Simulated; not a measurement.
Run report: CH7NOSi, geometry relaxation

System: CH7NOSi.
Method: RKS PBE0-D4/def2-SVP.

The input holds or restrains some coordinates. Figures and captions count atoms from 1; the log counts them from 0 in places.

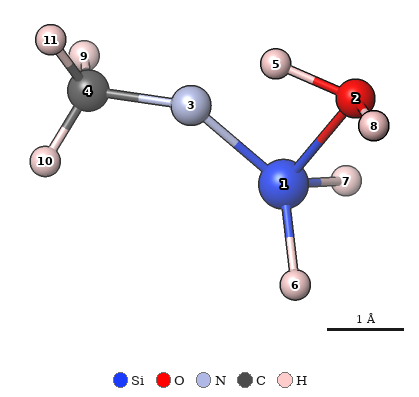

The starting structure (ball-and-stick view, seen at an oblique angle; atoms are numbered from 1 in the order of the input).

## Input file
```yaml
crystal:
  periodic: [false, false, false]
  atoms:
    - {symbol: Si, position_ang: [-0.654800, -0.912300, 0.444800]}
    - {symbol: O, position_ang: [1.001200, -1.221300, 1.296500]}
    - {symbol: N, position_ang: [0.207700, 0.326500, -0.222900]}
    - {symbol: C, position_ang: [-0.036700, 1.313500, -1.238600]}
    - {symbol: H, position_ang: [1.211000, -0.310700, 0.630400]}
    - {symbol: H, position_ang: [-1.588500, -0.735800, 1.564100]}
    - {symbol: H, position_ang: [-0.928400, -2.209300, -0.169100]}
    - {symbol: H, position_ang: [1.056700, -1.023300, 2.233200]}
    - {symbol: H, position_ang: [-0.020800, 0.884000, -2.247200]}
    - {symbol: H, position_ang: [-0.999400, 1.819500, -1.107500]}
    - {symbol: H, position_ang: [0.752000, 2.069300, -1.183700]}
basis:
  gaussian: {orbitals: def2-SVP}
hamiltonian: {xc: pbe0, dispersion: d4}
relax: {f_tol: 0.04, max_steps: 150, escape_saddle: false, constraints: [{distance: [1, 4]}, {distance: [0, 1]}, {distance: [2, 4]}]}
```

Run on 4 threads of Arm Neoverse V1, 23 GiB of memory available, shared host.

Run as:
```bash
dft run in.yaml --threads 4 --pin off --events-out ev --progress --plain --max-ram 9574MiB
```

## Output
```
Functional definition: PBE0
  name "PBE0"
  cite "Adamo & Barone, J. Chem. Phys. 110, 6158 (1999) doi:10.1063/1.478522"
  cite "Perdew, Burke & Ernzerhof, Phys. Rev. Lett. 77, 3865 (1996) doi:10.1103/PhysRevLett.77.3865"
  parent pbe
  parameter a = 0.25
  parameter kappa = 0.804
  parameter beta = 0.06672455060314922
  exchange = (1 - a)*pbe_x(kappa = kappa, mu = beta*pi^2/3) + a*exact_x
  correlation = pbe_c(beta = beta)
1024 factors; integrals over basis functions are off by at most 2.9e-4 eV
mean field evaluation 1: about -12541.3328 eV, gradient 6.4e1 eV
mean field evaluation 2: about -12519.0293 eV, gradient 1.1e2 eV
mean field evaluation 4: about -12549.8092 eV, gradient 8.3e0 eV
mean field evaluation 8: about -12549.9474 eV, gradient 5.8e-1 eV
mean field evaluation 16: about -12549.9481 eV, gradient 3.5e-5 eV
mean field -12549.94814269 eV, -461.2020875835 hartree, gradient 3.5e-5 eV, S^2 0.000000; 0 other end points of the search recorded, 0 dependent functions left out
the calculation of the forces begins
reference -12549.94816907 eV, -461.2020885531 hartree; 21, 21 occupied and 74, 74 virtual orbitals, 1024 factors
relax step   1: F+E_penalty+E_count = -12550.10512113 eV  Δ(F+E_penalty+E_count) = +0.000e0 eV  max|allowed force component| = 6.232e-1 eV/Å  Δτ_max = 0.0000 Å  (27 SCF iters, accepted)
  distance O 1 - H 4 held at 1.147562 Å   reaction = -4.7322e-1 eV/Å
  distance Si 0 - O 1 held at 1.887647 Å   reaction = +1.0206e0 eV/Å
  distance N 2 - H 4 held at 1.463132 Å   reaction = +2.9717e-1 eV/Å
these checks for a lower state are left out or cut short: starts, cluster_reference, orbital_swaps, neighbouring_geometries, increment
1024 factors; integrals over basis functions are off by at most 3.0e-4 eV
mean field -12550.01837613 eV, -461.2046686147 hartree, gradient 6.0e-5 eV, S^2 0.000000; 0 other end points of the search recorded, 0 dependent functions left out
the calculation of the forces begins
reference -12550.01840258 eV, -461.2046695867 hartree; 21, 21 occupied and 74, 74 virtual orbitals, 1024 factors
relax step   2: F+E_penalty+E_count = -12550.17399796 eV  Δ(F+E_penalty+E_count) = -6.888e-2 eV  max|allowed force component| = 3.900e-1 eV/Å  Δτ_max = 0.0472 Å  (26 SCF iters, accepted)
  distance O 1 - H 4 held at 1.147562 Å   reaction = -5.6528e-1 eV/Å
  distance Si 0 - O 1 held at 1.887647 Å   reaction = +7.3273e-1 eV/Å
  distance N 2 - H 4 held at 1.463132 Å   reaction = +4.4145e-1 eV/Å
these checks for a lower state are left out or cut short: starts, cluster_reference, orbital_swaps, neighbouring_geometries, increment
1024 factors; integrals over basis functions are off by at most 3.1e-4 eV
mean field -12550.03148373 eV, -461.2051503102 hartree, gradient 5.7e-5 eV, S^2 0.000000; 0 other end points of the search recorded, 0 dependent functions left out
the calculation of the forces begins
reference -12550.03151020 eV, -461.2051512831 hartree; 21, 21 occupied and 74, 74 virtual orbitals, 1024 factors
relax step   3: F+E_penalty+E_count = -12550.18706154 eV  Δ(F+E_penalty+E_count) = -1.306e-2 eV  max|allowed force component| = 1.679e-1 eV/Å  Δτ_max = 0.0417 Å  (26 SCF iters, accepted)
  distance O 1 - H 4 held at 1.147562 Å   reaction = -5.7178e-1 eV/Å
  distance Si 0 - O 1 held at 1.887647 Å   reaction = +6.6586e-1 eV/Å
  distance N 2 - H 4 held at 1.463132 Å   reaction = +4.8978e-1 eV/Å
these checks for a lower state are left out or cut short: starts, cluster_reference, orbital_swaps, neighbouring_geometries, increment
1024 factors; integrals over basis functions are off by at most 3.1e-4 eV
mean field evaluation 32: about -12550.0396 eV, gradient 5.6e-5 eV
mean field -12550.03958081 eV, -461.2054478724 hartree, gradient 5.6e-5 eV, S^2 0.000000; 0 other end points of the search recorded, 0 dependent functions left out
the calculation of the forces begins
reference -12550.03960728 eV, -461.2054488453 hartree; 21, 21 occupied and 74, 74 virtual orbitals, 1024 factors
relax step   4: F+E_penalty+E_count = -12550.19515782 eV  Δ(F+E_penalty+E_count) = -8.096e-3 eV  max|allowed force component| = 1.345e-1 eV/Å  Δτ_max = 0.0544 Å  (26 SCF iters, accepted)
  distance O 1 - H 4 held at 1.147562 Å   reaction = -5.4957e-1 eV/Å
  distance Si 0 - O 1 held at 1.887647 Å   reaction = +6.2975e-1 eV/Å
  distance N 2 - H 4 held at 1.463132 Å   reaction = +6.0385e-1 eV/Å
these checks for a lower state are left out or cut short: starts, cluster_reference, orbital_swaps, neighbouring_geometries, increment
1024 factors; integrals over basis functions are off by at most 3.0e-4 eV
mean field -12550.04461949 eV, -461.2056330406 hartree, gradient 6.0e-5 eV, S^2 0.000000; 0 other end points of the search recorded, 0 dependent functions left out
the calculation of the forces begins
reference -12550.04464597 eV, -461.2056340136 hartree; 21, 21 occupied and 74, 74 virtual orbitals, 1024 factors
relax step   5: F+E_penalty+E_count = -12550.20036046 eV  Δ(F+E_penalty+E_count) = -5.203e-3 eV  max|allowed force component| = 1.594e-1 eV/Å  Δτ_max = 0.0567 Å  (25 SCF iters, accepted)
  distance O 1 - H 4 held at 1.147562 Å   reaction = -5.6795e-1 eV/Å
  distance Si 0 - O 1 held at 1.887647 Å   reaction = +6.0825e-1 eV/Å
  distance N 2 - H 4 held at 1.463132 Å   reaction = +5.9760e-1 eV/Å
these checks for a lower state are left out or cut short: starts, cluster_reference, orbital_swaps, neighbouring_geometries, increment
1024 factors; integrals over basis functions are off by at most 3.0e-4 eV
mean field -12550.04607267 eV, -461.2056864438 hartree, gradient 5.6e-5 eV, S^2 0.000000; 0 other end points of the search recorded, 0 dependent functions left out
the calculation of the forces begins
reference -12550.04609912 eV, -461.2056874158 hartree; 21, 21 occupied and 74, 74 virtual orbitals, 1024 factors
relax step   6: F+E_penalty+E_count = -12550.20180515 eV  Δ(F+E_penalty+E_count) = -1.445e-3 eV  max|allowed force component| = 2.379e-2 eV/Å  Δτ_max = 0.0312 Å  (26 SCF iters, accepted)
  distance O 1 - H 4 held at 1.147562 Å   reaction = -5.6063e-1 eV/Å
  distance Si 0 - O 1 held at 1.887647 Å   reaction = +6.1345e-1 eV/Å
  distance N 2 - H 4 held at 1.463132 Å   reaction = +6.3680e-1 eV/Å
```

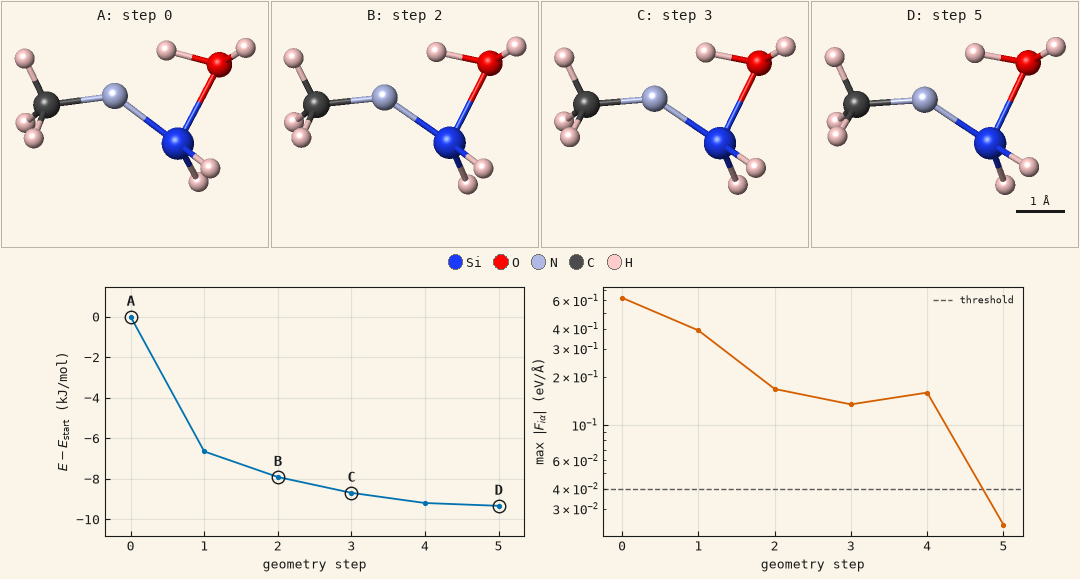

Frames of the restrained relaxation (ball-and-stick view, seen on its broad side) above the curves, on which the letters mark them (the first geometry is step 0 here and step 1 in the log).

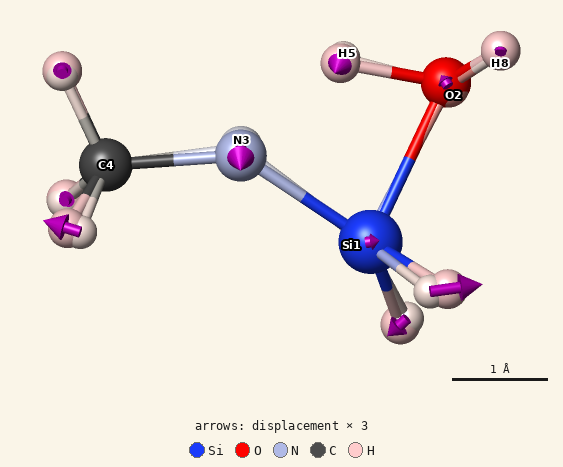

Start (faint) and end (solid) with the displacements as pink arrows, magnified 3 times (ball-and-stick view, seen on its broad side). The two geometries are laid on each other by the best rigid fit. H6 moves most after the best rigid fit: 0.19 Å. Largest moves by element: H 0.19 Å, N 0.14 Å, Si 0.05 Å, O 0.05 Å, C 0.01 Å. Among the contacts that change: Si1–H7 1.461 → 1.497 Å, Si1–H6 1.468 → 1.501 Å, N3–C4 1.437 → 1.424 Å, C4–H10 1.095 → 1.107 Å. Among the angles that change: Si1–N3–C4 135.4° → 141.9°, O2–Si1–H7 102.0° → 106.5°, Si1–O2–H5 76.6° → 73.6°. The energy falls by 9.33 kJ/mol in 5 geometry steps. The largest force component left free by the constraints goes from 0.62 to 0.024 eV/Å. (Atoms are counted from 1 in the order of the input.)

```
1024 factors; integrals over basis functions are off by at most 3.0e-4 eV
mean field -12550.04607267 eV, -461.2056864438 hartree, gradient 5.6e-5 eV, S^2 0.000000; 1 other end points of the search recorded, 0 dependent functions left out
the calculation of the forces begins
reference -12550.04609912 eV, -461.2056874158 hartree; 21, 21 occupied and 74, 74 virtual orbitals, 1024 factors
Total energy: -12550.20183160 eV, -461.2114104790 hartree
Atom 0 at    -0.650555    -0.937790     0.487391 Å, force     0.541771    -0.109836     0.275442 eV/Å
Atom 1 at     1.042566    -1.202561     1.278875 Å, force    -0.590931    -0.373187     0.062161 eV/Å
Atom 2 at     0.088179     0.382310    -0.169509 Å, force     0.440296    -0.272114     0.377573 eV/Å
Atom 3 at    -0.023549     1.309686    -1.244988 Å, force    -0.002252     0.012907    -0.019802 eV/Å
Atom 4 at     1.123396    -0.243969     0.653203 Å, force    -0.402664     0.733900    -0.673394 eV/Å
Atom 5 at    -1.550440    -0.872862     1.686932 Å, force     0.005710     0.002123    -0.008475 eV/Å
Atom 6 at    -0.976100    -2.197650    -0.252499 Å, force     0.005549     0.007719    -0.002139 eV/Å
Atom 7 at     1.083136    -1.028725     2.230477 Å, force     0.000886    -0.008251    -0.002291 eV/Å
Atom 8 at     0.016466     0.843942    -2.251169 Å, force    -0.002110     0.006291    -0.000361 eV/Å
Atom 9 at    -0.955432     1.906014    -1.208656 Å, force     0.000999     0.005362    -0.008685 eV/Å
Atom 10 at     0.802334     2.041706    -1.210056 Å, force     0.002745    -0.004915    -0.000029 eV/Å
Dipole moment:     0.025227    -0.082930     0.360316 e Å
```

## Trajectory as extended XYZ (Å, eV, eV/Å), 6 frames, from step=1 to step=6
```
11
Properties=species:S:1:pos:R:3:forces:R:3 step=1 energy=-12550.10512
Si   -0.6548   -0.9123    0.4448    1.5072   0.1307   0.5846
O     1.0012   -1.2213    1.2965   -0.3587  -0.5149  -0.3029
N     0.2077    0.3265   -0.2229   -0.0182   0.1378  -0.1443
C    -0.0367    1.3135   -1.2386    0.4122  -0.5677   0.5593
H     1.2110   -0.3107    0.6304   -0.7104   0.5057  -0.5282
H    -1.5885   -0.7358    1.5641   -0.4698   0.0795   0.4297
H    -0.9284   -2.2093   -0.1691   -0.2502  -0.5376  -0.3953
H     1.0567   -1.0233    2.2332   -0.0002   0.1142   0.4102
H    -0.0208    0.8840   -2.2472    0.0132   0.0240  -0.4328
H    -0.9994    1.8195   -1.1075   -0.2452   0.2823  -0.0245
H     0.7520    2.0693   -1.1837    0.1201   0.3459  -0.1558
11
Properties=species:S:1:pos:R:3:forces:R:3 step=2 energy=-12550.17400
Si   -0.6285   -0.9269    0.4726    0.7073   0.0318   0.1793
O     1.0349   -1.2347    1.3103   -0.6752  -0.2737  -0.1352
N     0.1919    0.3317   -0.2236    0.0636  -0.2539   0.2546
C    -0.0346    1.3135   -1.2493    0.2863  -0.2985   0.3900
H     1.1737   -0.3011    0.6576   -0.2662   0.7365  -0.7083
H    -1.6054   -0.7478    1.5871   -0.0415  -0.0115   0.1791
H    -0.9613   -2.2134   -0.1976   -0.0171  -0.1257  -0.0738
H     1.0880   -1.0446    2.2556   -0.0300   0.0472   0.0849
H    -0.0084    0.8977   -2.2725   -0.0011  -0.0238  -0.1163
H    -0.9979    1.8392   -1.1367   -0.0787   0.0699  -0.0077
H     0.7476    2.0865   -1.2036    0.0526   0.1016  -0.0465
11
Properties=species:S:1:pos:R:3:forces:R:3 step=3 energy=-12550.18706
Si   -0.6359   -0.9357    0.4729    0.6219  -0.0374   0.2761
O     1.0324   -1.2253    1.3074   -0.6138  -0.3221  -0.0107
N     0.1727    0.3300   -0.2228    0.1654  -0.2354   0.2725
C    -0.0281    1.3131   -1.2465    0.1301  -0.1438   0.1668
H     1.1684   -0.2968    0.6468   -0.3529   0.7218  -0.6770
H    -1.5950   -0.7724    1.6192    0.0473  -0.0329   0.0003
H    -0.9676   -2.2284   -0.2085    0.0129   0.0361   0.0179
H     1.0817   -1.0240    2.2530   -0.0366   0.0160  -0.0317
H    -0.0020    0.9003   -2.2752   -0.0001   0.0025  -0.0046
H    -0.9877    1.8555   -1.1439    0.0142   0.0036  -0.0117
H     0.7611    2.0838   -1.2022    0.0116  -0.0085   0.0021
11
Properties=species:S:1:pos:R:3:forces:R:3 step=4 energy=-12550.19516
Si   -0.6449   -0.9414    0.4781    0.5872  -0.0953   0.2943
O     1.0346   -1.2147    1.2953   -0.5933  -0.3348   0.0788
N     0.1406    0.3355   -0.2193    0.2828  -0.3100   0.4148
C    -0.0231    1.3114   -1.2454    0.0115   0.0638  -0.0554
H     1.1517   -0.2791    0.6413   -0.4012   0.6928  -0.6859
H    -1.5780   -0.8092    1.6554    0.0759  -0.0134  -0.0841
H    -0.9736   -2.2332   -0.2129    0.0152   0.0877   0.0392
H     1.0771   -1.0140    2.2423   -0.0192  -0.0072  -0.0602
H     0.0129    0.8975   -2.2757   -0.0024   0.0052   0.0511
H    -0.9752    1.8753   -1.1652    0.0616  -0.0357  -0.0091
H     0.7780    2.0719   -1.1937   -0.0182  -0.0531   0.0165
11
Properties=species:S:1:pos:R:3:forces:R:3 step=5 energy=-12550.20036
Si   -0.6475   -0.9380    0.4846    0.4670  -0.2456   0.3423
O     1.0415   -1.2058    1.2836   -0.5992  -0.3790   0.0582
N     0.0997    0.3615   -0.1897    0.4953  -0.1234   0.3250
C    -0.0245    1.3101   -1.2443    0.0198   0.0049  -0.0551
H     1.1308   -0.2573    0.6438   -0.3910   0.7294  -0.6539
H    -1.5550   -0.8482    1.6768    0.0026  -0.0034   0.0019
H    -0.9759   -2.2076   -0.2361    0.0006  -0.0031  -0.0012
H     1.0799   -1.0233    2.2340    0.0051   0.0053  -0.0251
H     0.0220    0.8638   -2.2596   -0.0100   0.0181   0.0128
H    -0.9639    1.8941   -1.1967    0.0096  -0.0015  -0.0071
H     0.7930    2.0509   -1.1964    0.0003  -0.0015   0.0021
11
Properties=species:S:1:pos:R:3:forces:R:3 step=6 energy=-12550.20181
Si   -0.6506   -0.9378    0.4874    0.5418  -0.1098   0.2754
O     1.0426   -1.2026    1.2789   -0.5909  -0.3732   0.0622
N     0.0882    0.3823   -0.1695    0.4403  -0.2721   0.3776
C    -0.0235    1.3097   -1.2450   -0.0023   0.0129  -0.0198
H     1.1234   -0.2440    0.6532   -0.4027   0.7339  -0.6734
H    -1.5504   -0.8729    1.6869    0.0057   0.0021  -0.0085
H    -0.9761   -2.1976   -0.2525    0.0055   0.0077  -0.0021
H     1.0831   -1.0287    2.2305    0.0009  -0.0083  -0.0023
H     0.0165    0.8439   -2.2512   -0.0021   0.0063  -0.0004
H    -0.9554    1.9060   -1.2087    0.0010   0.0054  -0.0087
H     0.8023    2.0417   -1.2101    0.0027  -0.0049   0.0000
```

## Summary

```tsv
quantity	value
outcome	converged under the restraints of the input
total energy	−12550.2018 eV
mean-field energy	−12550.0461 eV
dispersion energy	−0.1557 eV
SCF solution under orbital rotations	stable
largest force (length of the vector) at the end, held atoms and coordinates included	1.074 eV/Å
dipole moment	1.78 D
wall time	8.5 s (CPU time 29 s)
peak memory	0.19 GiB
```
